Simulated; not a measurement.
# Run report: CdAu, single-point calculation

System: CdAu (Pm-3m, 2 atoms in the cell).
Method: DFT, PBE, dispersion d3bj, plane waves, PAW, no spin polarisation.

The structure derives from an entry of the Crystallography Open Database. Figures and captions count atoms from 1; the log counts them from 0 in places.

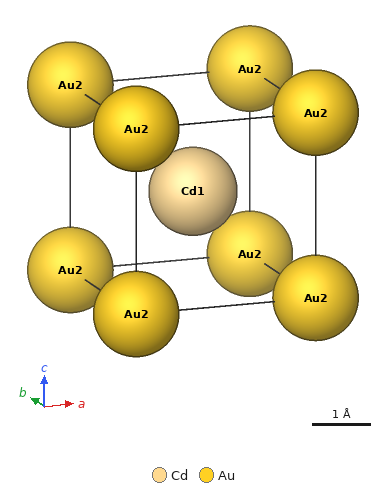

Figure 1. The structure (spheres-only view of the cell of the calculation, seen slightly off an axis; atoms are numbered from 1 in the order of the input). An atom can appear more than once, as a periodic image.

Input
```yaml
crystal:
  lattice:
    - [3.3399998805, 0.0, 0.0]
    - [0.0, 3.3399998805, 0.0]
    - [0.0, 0.0, 3.3399998805]
  atoms:
    - { symbol: Cd, position: [0.5, 0.5, 0.5] }
    - { symbol: Au, position: [0.0, 0.0, 0.0] }
basis:
  ecutwfc: 420
  ecutrho_ratio: 4
kpoints:
  mp_grid: { grid: [10, 10, 10] }
hamiltonian:
  xc: pbe
  dispersion: d3bj
scf:
  occupations: { method: gaussian, width: 0.05 }
  convergence: { dr2_threshold: 1.0e-05 }
output:
  forces: true
  stress: true
```

Run as:
```bash
dft run input.yaml --threads 4 --pin off --max-ram 9216MiB --backend cpu --events-out ev --progress --plain --runs-dir out
```

The program's output
```
Warning: scf.convergence.dr2_threshold = 1e-5 eV is looser than this run's default, which is 1e-7 eV or tighter. The error in the forces grows as the threshold's square root, so leave the key out unless less accurate forces are enough
Warning: output.stress: scf.convergence.dr2_threshold = 1e-5 eV is looser than the 2e-10 eV advised for a printed stress (1e-10 eV for each atom of the cell: 2). What an SCF threshold leaves in a stress goes as its square root, and in the free energy as the threshold itself, and one threshold admits the most on a small cell: of the crystals measured, under no hybrid functional and no lock of the moments, on runs that ended without the residual-converged pass, on stresses that held no estimate of that error, the worst erred by over 100 MPa in a component at 1e-7 eV an atom and by under 5 at 1e-10. Set scf.convergence.dr2_threshold to 2e-10 eV or tighter. The threshold is an SCF's pass mark: one that does not reach it within its budget of iterations ends unconverged, or closes short of it on a stop that the run arms, and scf.convergence.dr2_threshold's page says what that costs each kind of run
Engine: dft, aarch64-unknown-linux-gnu
Pseudopotentials: kind: paw
Pseudopotential: Cd, paw, valence charge 20, recommended cutoff 420 eV (normal), Cd.paw
Pseudopotential: Au, paw, valence charge 19, recommended cutoff 420 eV (normal), Au.paw
Functional definition: PBE
  parameter kappa = 0.804
  parameter beta = 0.06672455060314922
  exchange = pbe_x(kappa = kappa, mu = beta*pi^2/3)
  correlation = pbe_c(beta = beta)
Crystal: 2 atoms, lattice volume = 37.260 Å³
Basis set: ecut = 420 eV, 739 PW (Γ), exchange–correlation on 48×48×48 points (8 copies of the dense FFT grid, shifted against one another)
Bands: 24, of which v1, the nominal top of the filled ones, is band 20 counted from 1 (19 counted from 0)
Symmetry: 48 space group operations
Space group: Pm-3m (ITA 221), of the structure as read, at distance tolerance 3.3e-5 Å
k-points: 56 of 1000
Non-local potential: Cd, projectors of the file, l = 0: 3, l = 1: 2, l = 2: 2, l = 3: 1
Non-local potential: Au, projectors of the file, l = 0: 3, l = 1: 2, l = 2: 2, l = 3: 1
PAW form: soft (Blöchl's): semilocal exchange-correlation on the pseudo side does not see the compensation charge
PAW one-centre angular grid: Cd, 590 points (default); XC on 64 Gauss nodes
PAW one-centre angular grid: Au, 590 points (default); XC on 64 Gauss nodes
Initial density: superposition of atomic densities (neutral atoms: chi_scale 0, normalization atom), corrected by the library's trained network
Initial wavefunctions: pseudopotential atomic-orbital guess
Functional: x = pbe(κ = 0.804, μ = 0.2195149727645171), c = pbe(β = 0.06672455060314922)
SCF iter   1: F=—  HF=-21405.232669 eV  |F-HF|=—  |Δ(HF+E_count)|=         —  Δρ=1.87e-3  dr2=1.32e-3  ethr=1.77e-3  ⟨swp⟩=6.0  Hψ=5352  notcnv=0
preconditioner: auto → Kerker (q_TF=auto, 2.749 Å⁻¹)  [metal: Δε(μ)=0.049 eV  Ē_g=12.779 eV  σ=0.050 eV  W_gap=0.48  n_scr=18 (ndim 8)  ℏωp=29.2 eV  f_vac=0.000  D(μ)=0.78/eV (n_scr^D=6)]
SCF iter   2: F=—  HF=-21405.233295 eV  |F-HF|=—  |Δ(HF+E_count)|=   6.27e-4  Δρ=9.98e-4  dr2=3.34e-4  ethr=3.37e-6  ⟨swp⟩=2.4  Hψ=2456  notcnv=0
SCF iter   3: F=—  HF=-21405.233289 eV  |F-HF|=—  |Δ(HF+E_count)|=   6.36e-6  Δρ=2.88e-4  dr2=2.21e-5  ethr=8.56e-7  ⟨swp⟩=2.3  Hψ=1800  notcnv=0
iter 4 did not close the SCF: its close was put off for the readings that it lacked (scf_convergence_deferred on its scf_iter line)
SCF iter   4: F=-21405.233295 eV  HF=-21405.233294 eV  |F-HF|=7.05e-8  |Δ(HF+E_count)|=   5.30e-6  Δρ=4.89e-5  dr2=8.05e-7  ethr=5.67e-8  ⟨swp⟩=2.1  Hψ=2316  notcnv=0
iter 5 did not close the SCF: its close was put off for the readings that it lacked (scf_convergence_deferred on its scf_iter line)
SCF iter   5: F=-21405.233295 eV  HF=-21405.233295 eV  |F-HF|=3.52e-8  |Δ(HF+E_count)|=   2.80e-7  Δρ=1.72e-5  dr2=6.34e-8  ethr=2.06e-9  ⟨swp⟩=2.0  Hψ=1921  notcnv=0
SCF iter   6: F=-21405.233295 eV  HF=-21405.233295 eV  |F-HF|=3.42e-10  |Δ(HF+E_count)|=   7.68e-9  Δρ=4.07e-6  dr2=3.10e-9  ethr=1.63e-10  ⟨swp⟩=1.0  Hψ=3841  notcnv=0
SCF 1 converged in 6 iterations: F = -21405.233295 eV  dr2 = 3.10e-9
  greatest PAW one-centre occupation: 1.000 electrons in one spin orbital (limit 2), on the Au atom at site 1 (counted from 0), in its partial waves of l = 0
SCF converged after 6 iterations
Free energy (F): -21405.233295 eV
Harris-Foulkes:  -21405.233295 eV  (|F-HF|=3.42e-10)
Internal energy: -21405.232341 eV  (E = F + TS)
E sigma→0 (E₀):  -21405.232818 eV
Entropy (-TS):   -0.000953 eV (-0.477 meV/atom)
Fermi energy:    18.091398 eV
--- Per-component energies (eV) ---
  E_band       = -585.245922
  E_kinetic    = 1110.412667
  E_local      = -4512.039207  (includes V_loc(G=0)·N_el)
  E_nonlocal   = 106.026042
  E_hartree    = 2054.489064
  E_xc         = -405.869235
  E_vxc        = -498.406797  (∫ρ·V_xc dr)
  E_paw        = -13788.924276  (= ΣΔE_a)
  E_vpaw       = -900.215486  (= ΣTr[D̂ρ^β])
  E_aug_tail   = 0.001404  (compensation charges beyond the density's cutoff)
  E_ewald      = -5968.210754
  E_disp       = -1.118047  (pairwise vdW)
  E_smearing   = -0.000953  (= −TS)
  E_closure    = -0.000000  (closes the sum)
  Σ components = -21405.233295   (vs F -21405.233295, Δ=0.00e0)
--- Forces (eV/Å), atoms counted from 1 ---
  atom   1  Cd     0.00000000     0.00000000     0.00000000
  atom   2  Au    -0.00000000    -0.00000000     0.00000000
  max |Σ_I F_I| component: 8.74e-29 eV/Å
--- Stress (GPa, compression-positive) ---
       -0.576799       0.000000       0.000000
        0.000000      -0.576799       0.000000
        0.000000       0.000000      -0.576799
  P = ⅓ Tr σ = -0.5768 GPa (-5.768 kbar)
```

Summary

| quantity | value |
| --- | --- |
| outcome | converged |
| space group (tolerance 0.01 Å) | Pm-3m (221) |
| electrons treated | 39 |
| free energy | −21405.2333 eV |
| Fermi energy | 18.091 eV |
| pressure | −0.58 GPa |
| largest force (length of the vector) | under 0.001 eV/Å |
| hardware | 4 threads of Arm Neoverse V1, 24 GiB of memory available, shared host |
| wall time | 0.88 s (CPU time 2.7 s) |
| peak memory | 0.34 GiB |

Notes

Settings chosen away from the usual ones: scf.convergence.dr2_threshold = 1e-05, hamiltonian.dispersion = "d3bj". These settings are looser than, or depart from, a standard set-up, so the numbers are not reference values for this system. The program warns: the SCF threshold is loose for the printed forces; the SCF threshold is looser than advised for the printed stress. Spin–orbit coupling is left out, which matters for Au.
